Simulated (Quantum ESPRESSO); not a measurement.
## NiSi2: band-structure run (part 1 of 2)

NiSi2 (Fm-3m, 3 atoms in the cell), computed with Kohn-Sham DFT of a periodic cell, PBEsol, GBRV 1.5 PBEsol (Quantum ESPRESSO 7.5).

The structure derives from an entry of the Crystallography Open Database.

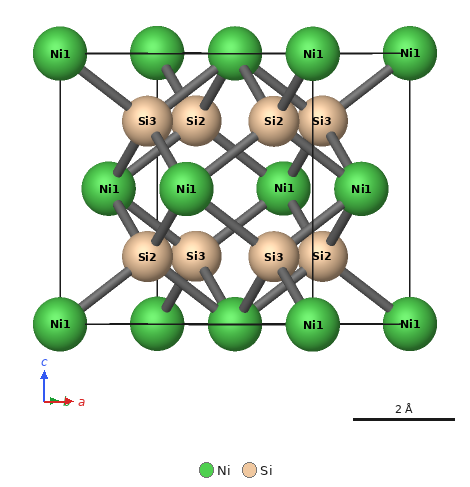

The structure as given in the input (ball-and-stick view of the cell 4 times as large as that of the calculation, set on its symmetry axes, seen at an oblique angle; atoms are numbered from 1 in the order of the input). An atom can appear more than once, as a periodic image. Near neighbours in the periodic cell (some may lie outside the picture): Ni has 8 Si at 2.34 Å; Si has 4 Ni at 2.34 Å.

## Input file
```
&CONTROL
  calculation = 'scf'
  prefix = 'pwscf'
  outdir = './tmp'
  pseudo_dir = './pseudo'
  tprnfor = .true.
  tstress = .true.
  disk_io = 'low'
/
&SYSTEM
  space_group = 225
  A = 5.406
  nat = 2
  ntyp = 2
  ecutwfc = 45
  ecutrho = 360
  nbnd = 46
  occupations = 'smearing'
  smearing = 'mp'
  degauss = 0.00367493
  noncolin = .true.
  starting_magnetization(1) = 0.0556
  angle1(1) = 90
  angle2(1) = 0
  starting_magnetization(2) = 0
  nosym = .true.
/
&ELECTRONS
  conv_thr = 6d-10
  electron_maxstep = 120
  mixing_beta = 0.3
  startingwfc = 'random'
/
ATOMIC_SPECIES
Ni    58.6934 ni_pbesol_v1.4.uspp.F.UPF
Si    28.0850 si_pbesol_v1.uspp.F.UPF
ATOMIC_POSITIONS crystal_sg
Ni     0.0000000000    0.0000000000    0.0000000000
Si     0.2500000000    0.2500000000    0.7500000000
K_POINTS automatic
8 8 8 0 0 0
```

## File pp_density.in
```
&INPUTPP
  prefix = 'pwscf'
  outdir = './tmp'
  filplot = 'density.dat'
  plot_num = 0
/
&PLOT
  nfile = 1
  filepp(1) = 'density.dat'
  iflag = 3
  output_format = 6
  fileout = 'density.cube'
/
```

## File pp_potential.in
```
&INPUTPP
  prefix = 'pwscf'
  outdir = './tmp'
  filplot = 'potential.dat'
  plot_num = 11
/
&PLOT
  nfile = 1
  filepp(1) = 'potential.dat'
  iflag = 3
  output_format = 6
  fileout = 'potential.cube'
/
```

## File bands.in
```
&CONTROL
  calculation = 'bands'
  prefix = 'pwscf'
  outdir = './tmp'
  pseudo_dir = './pseudo'
  disk_io = 'low'
  verbosity = 'high'
/
&SYSTEM
  space_group = 225
  A = 5.406
  nat = 2
  ntyp = 2
  ecutwfc = 45
  ecutrho = 360
  nbnd = 46
  occupations = 'smearing'
  smearing = 'mp'
  degauss = 0.00367493
  noncolin = .true.
  starting_magnetization(1) = 0.0556
  angle1(1) = 90
  angle2(1) = 0
  starting_magnetization(2) = 0
  nosym = .true.
/
&ELECTRONS
  conv_thr = 1d-08
  electron_maxstep = 120
  mixing_beta = 0.3
  startingwfc = 'random'
  diago_full_acc = .true.
/
ATOMIC_SPECIES
Ni    58.6934 ni_pbesol_v1.4.uspp.F.UPF
Si    28.0850 si_pbesol_v1.uspp.F.UPF
ATOMIC_POSITIONS crystal_sg
Ni     0.0000000000    0.0000000000    0.0000000000
Si     0.2500000000    0.2500000000    0.7500000000
K_POINTS crystal
60
 0.0000000000  0.0000000000  0.0000000000 1
 0.0625000000  0.0000000000  0.0625000000 1
 0.1250000000  0.0000000000  0.1250000000 1
 0.1875000000  0.0000000000  0.1875000000 1
 0.2500000000  0.0000000000  0.2500000000 1
 0.3125000000  0.0000000000  0.3125000000 1
 0.3750000000  0.0000000000  0.3750000000 1
 0.4375000000  0.0000000000  0.4375000000 1
 0.5000000000  0.0000000000  0.5000000000 1
 0.5000000000  0.0625000000  0.5625000000 1
 0.5000000000  0.1250000000  0.6250000000 1
 0.5000000000  0.1875000000  0.6875000000 1
 0.5000000000  0.2500000000  0.7500000000 1
 0.4375000000  0.3125000000  0.7500000000 1
 0.3750000000  0.3750000000  0.7500000000 1
 0.3375000000  0.3375000000  0.6750000000 1
 0.3000000000  0.3000000000  0.6000000000 1
 0.2625000000  0.2625000000  0.5250000000 1
 0.2250000000  0.2250000000  0.4500000000 1
 0.1875000000  0.1875000000  0.3750000000 1
 0.1500000000  0.1500000000  0.3000000000 1
 0.1125000000  0.1125000000  0.2250000000 1
 0.0750000000  0.0750000000  0.1500000000 1
 0.0375000000  0.0375000000  0.0750000000 1
 0.0000000000  0.0000000000  0.0000000000 1
 0.0625000000  0.0625000000  0.0625000000 1
 0.1250000000  0.1250000000  0.1250000000 1
 0.1875000000  0.1875000000  0.1875000000 1
 0.2500000000  0.2500000000  0.2500000000 1
 0.3125000000  0.3125000000  0.3125000000 1
 0.3750000000  0.3750000000  0.3750000000 1
 0.4375000000  0.4375000000  0.4375000000 1
 0.5000000000  0.5000000000  0.5000000000 1
 0.5250000000  0.4500000000  0.5250000000 1
 0.5500000000  0.4000000000  0.5500000000 1
 0.5750000000  0.3500000000  0.5750000000 1
 0.6000000000  0.3000000000  0.6000000000 1
 0.6250000000  0.2500000000  0.6250000000 1
 0.5833333333  0.2500000000  0.6666666667 1
 0.5416666667  0.2500000000  0.7083333333 1
 0.5000000000  0.2500000000  0.7500000000 1
 0.5000000000  0.2857142857  0.7142857143 1
 0.5000000000  0.3214285714  0.6785714286 1
 0.5000000000  0.3571428571  0.6428571429 1
 0.5000000000  0.3928571429  0.6071428571 1
 0.5000000000  0.4285714286  0.5714285714 1
 0.5000000000  0.4642857143  0.5357142857 1
 0.5000000000  0.5000000000  0.5000000000 1
 0.4821428571  0.4821428571  0.5357142857 1
 0.4642857143  0.4642857143  0.5714285714 1
 0.4464285714  0.4464285714  0.6071428571 1
 0.4285714286  0.4285714286  0.6428571429 1
 0.4107142857  0.4107142857  0.6785714286 1
 0.3928571429  0.3928571429  0.7142857143 1
 0.3750000000  0.3750000000  0.7500000000 1
 0.6250000000  0.2500000000  0.6250000000 1
 0.5937500000  0.1875000000  0.5937500000 1
 0.5625000000  0.1250000000  0.5625000000 1
 0.5312500000  0.0625000000  0.5312500000 1
 0.5000000000  0.0000000000  0.5000000000 1
```

Machine: 1 thread of INTEL XEON PLATINUM @ 2.30GHz (Emerald Rapids), 24 GiB of memory available, shared host.

Launched with:
```bash
OMP_NUM_THREADS=1 pw.x -in pw.in > pw.out
OMP_NUM_THREADS=1 pp.x -in pp_density.in > pp_density.out
OMP_NUM_THREADS=1 pp.x -in pp_potential.in > pp_potential.out
OMP_NUM_THREADS=1 pw.x -in bands.in > bands.out
```

## What the program printed
```
This program is part of the open-source Quantum ESPRESSO suite
     for quantum simulation of materials; please cite
         "P. Giannozzi et al., J. Phys.:Condens. Matter 21 395502 (2009);
         "P. Giannozzi et al., J. Phys.:Condens. Matter 29 465901 (2017);
         "P. Giannozzi et al., J. Chem. Phys. 152 154105 (2020);
          URL
     in publications or presentations arising from this work. More details at

     Fixed quantization axis for GGA:     1.000000    0.000000    0.000000

     G-vector sticks info
     --------------------
     sticks:   dense  smooth     PW     G-vecs:    dense   smooth      PW
     Sum        1285     649    211                30731    10969    1989

     Using Slab Decomposition

     bravais-lattice index     =            2
     lattice parameter (alat)  =      10.2159  a.u.
     unit-cell volume          =     266.5414 (a.u.)^3
     number of atoms/cell      =            3
     number of atomic types    =            2
     number of electrons       =        26.00
     number of Kohn-Sham states=           46
     kinetic-energy cutoff     =      45.0000  Ry
     charge density cutoff     =     360.0000  Ry
     scf convergence threshold =      6.0E-10
     mixing beta               =       0.3000
     number of iterations used =            8  plain     mixing
     Exchange-correlation= SLA  PW   PSX  PSC
                           (   1   4  10   8   0   0   0)
     Noncollinear calculation without spin-orbit

     celldm(1)=  10.215859  celldm(2)=   0.000000  celldm(3)=   0.000000
     celldm(4)=   0.000000  celldm(5)=   0.000000  celldm(6)=   0.000000

     crystal axes: (cart. coord. in units of alat)
               a(1) = (  -0.500000   0.000000   0.500000 )
               a(2) = (   0.000000   0.500000   0.500000 )
               a(3) = (  -0.500000   0.500000   0.000000 )

     reciprocal axes: (cart. coord. in units 2 pi/alat)
               b(1) = ( -1.000000 -1.000000  1.000000 )
               b(2) = (  1.000000  1.000000  1.000000 )
               b(3) = ( -1.000000  1.000000 -1.000000 )

     PseudoPot. # 1 for Ni read from file:
     ni_pbesol_v1.4.uspp.F.UPF
     Pseudo is Ultrasoft + core correction, Zval = 18.0
     Generated by new atomic code, or converted to UPF format
     Using radial grid of  865 points,  6 beta functions with:
                l(1) =   0
                l(2) =   0
                l(3) =   1
                l(4) =   1
                l(5) =   2
                l(6) =   2
     Q(r) pseudized with 10 coefficients,  rinner =    0.980   0.980   0.980
                                                       0.980   0.980

     PseudoPot. # 2 for Si read from file:
     si_pbesol_v1.uspp.F.UPF
     Pseudo is Ultrasoft + core correction, Zval =  4.0
     Generated by new atomic code, or converted to UPF format
     Using radial grid of  899 points,  6 beta functions with:
                l(1) =   0
                l(2) =   0
                l(3) =   1
                l(4) =   1
                l(5) =   2
                l(6) =   2
     Q(r) pseudized with  8 coefficients,  rinner =    0.900   0.900   0.900
                                                       0.900   0.900

     atomic species   valence    mass     pseudopotential
     Ni               18.00    58.69340     Ni( 1.00)
     Si                4.00    28.08500     Si( 1.00)

     No symmetry found

   Cartesian axes

     site n.     atom                  positions (alat units)
         1        Ni     tau(   1) = (   0.0000000   0.0000000   0.0000000  )
         2        Si     tau(   2) = (  -0.7500000   0.7500000   0.7500000  )
         3        Si     tau(   3) = (  -0.2500000   0.2500000   0.2500000  )

     number of k points=   512  Methfessel-Paxton smearing, width (Ry)=  0.0037

     Number of k-points >= 100: set verbosity='high' to print them.

     Dense  grid:    30731 G-vectors     FFT dimensions: (  45,  45,  45)

     Smooth grid:    10969 G-vectors     FFT dimensions: (  32,  32,  32)

     Check: negative core charge=   -0.000002
     Generating pointlists ...
     new r_m :   0.1786 (alat units)  1.8247 (a.u.) for type    1
     new r_m :   0.1786 (alat units)  1.8247 (a.u.) for type    2

     Initial potential from superposition of free atoms

     starting charge      23.9987, renormalised to      26.0000

 ==============================================================================
     atom number    1 relative position :    0.0000   0.0000   0.0000
     charge :    17.418510  (integrated on a sphere of radius 0.179)
     magnetization :          0.937639    0.000000    0.000000
     magnetization/charge:    0.053830    0.000000    0.000000
     polar coord.: r, theta, phi [deg] :     0.937639   90.000000    0.000000

 ==============================================================================

 ==============================================================================
     atom number    2 relative position :   -0.7500   0.7500   0.7500
     charge :     1.838074  (integrated on a sphere of radius 0.179)
     magnetization :          0.001076    0.000000    0.000000
     magnetization/charge:    0.000585    0.000000    0.000000
     polar coord.: r, theta, phi [deg] :     0.001076   90.000000    0.000000

 ==============================================================================

 ==============================================================================
     atom number    3 relative position :   -0.2500   0.2500   0.2500
     charge :     1.838074  (integrated on a sphere of radius 0.179)
     magnetization :          0.001076    0.000000    0.000000
     magnetization/charge:    0.000585    0.000000    0.000000
     polar coord.: r, theta, phi [deg] :     0.001076   90.000000    0.000000

 ==============================================================================
     Starting wfcs are random

     Self-consistent Calculation

     iteration #  1     ecut=    45.00 Ry     beta= 0.30
     Davidson diagonalization with overlap
     ethr =  1.00E-02,  avg # of iterations =  8.5

     total energy              =    -345.50669150 Ry
     estimated scf accuracy    <      51.70861471 Ry

     total magnetization       =     0.05     0.00    -0.00 Bohr mag/cell
     absolute magnetization    =     0.10 Bohr mag/cell

     iteration #  2     ecut=    45.00 Ry     beta= 0.30
     Davidson diagonalization with overlap
     ethr =  1.00E-02,  avg # of iterations =  3.0

     total energy              =    -362.16975618 Ry
     estimated scf accuracy    <      18.35819051 Ry

     total magnetization       =     0.03    -0.00    -0.00 Bohr mag/cell
     absolute magnetization    =     0.06 Bohr mag/cell

     iteration #  3     ecut=    45.00 Ry     beta= 0.30
     Davidson diagonalization with overlap
     ethr =  1.00E-02,  avg # of iterations =  2.0

     total energy              =    -362.36406612 Ry
     estimated scf accuracy    <       4.04515458 Ry

     total magnetization       =     0.01     0.00    -0.00 Bohr mag/cell
     absolute magnetization    =     0.08 Bohr mag/cell

     iteration #  4     ecut=    45.00 Ry     beta= 0.30
     Davidson diagonalization with overlap
     ethr =  1.00E-02,  avg # of iterations =  1.0

     total energy              =    -362.49009458 Ry
     estimated scf accuracy    <       1.04665476 Ry

     total magnetization       =     0.06     0.00     0.00 Bohr mag/cell
     absolute magnetization    =     0.10 Bohr mag/cell

     iteration #  5     ecut=    45.00 Ry     beta= 0.30
     Davidson diagonalization with overlap
     ethr =  4.03E-03,  avg # of iterations =  1.1

     total energy              =    -362.13631551 Ry
     estimated scf accuracy    <       0.62848287 Ry

     total magnetization       =     0.08     0.00     0.00 Bohr mag/cell
     absolute magnetization    =     0.18 Bohr mag/cell

     iteration #  6     ecut=    45.00 Ry     beta= 0.30
     Davidson diagonalization with overlap
     ethr =  2.42E-03,  avg # of iterations =  2.2

     total energy              =    -362.39976810 Ry
     estimated scf accuracy    <       0.77440106 Ry

     total magnetization       =     0.06     0.00     0.00 Bohr mag/cell
     absolute magnetization    =     0.08 Bohr mag/cell

     iteration #  7     ecut=    45.00 Ry     beta= 0.30
     Davidson diagonalization with overlap
     ethr =  2.42E-03,  avg # of iterations =  1.0

     total energy              =    -362.26840269 Ry
     estimated scf accuracy    <       0.81092714 Ry

     total magnetization       =     0.06     0.00     0.00 Bohr mag/cell
     absolute magnetization    =     0.08 Bohr mag/cell

     iteration #  8     ecut=    45.00 Ry     beta= 0.30
     Davidson diagonalization with overlap
     ethr =  2.42E-03,  avg # of iterations =  1.0

     total energy              =    -362.30437854 Ry
     estimated scf accuracy    <       0.04391394 Ry

     total magnetization       =     0.05     0.00     0.00 Bohr mag/cell
     absolute magnetization    =     0.07 Bohr mag/cell

     iteration #  9     ecut=    45.00 Ry     beta= 0.30
     Davidson diagonalization with overlap
     ethr =  1.69E-04,  avg # of iterations =  2.8

     total energy              =    -362.29471340 Ry
     estimated scf accuracy    <       0.03895780 Ry

     total magnetization       =     0.04     0.00     0.00 Bohr mag/cell
     absolute magnetization    =     0.06 Bohr mag/cell
```

The PBEsol band structure behind this (3 atoms in its input) took 22 min on one thread of Intel Xeon Platinum 8581C (Emerald Rapids). The machine was shared with other jobs, which can slow a run.
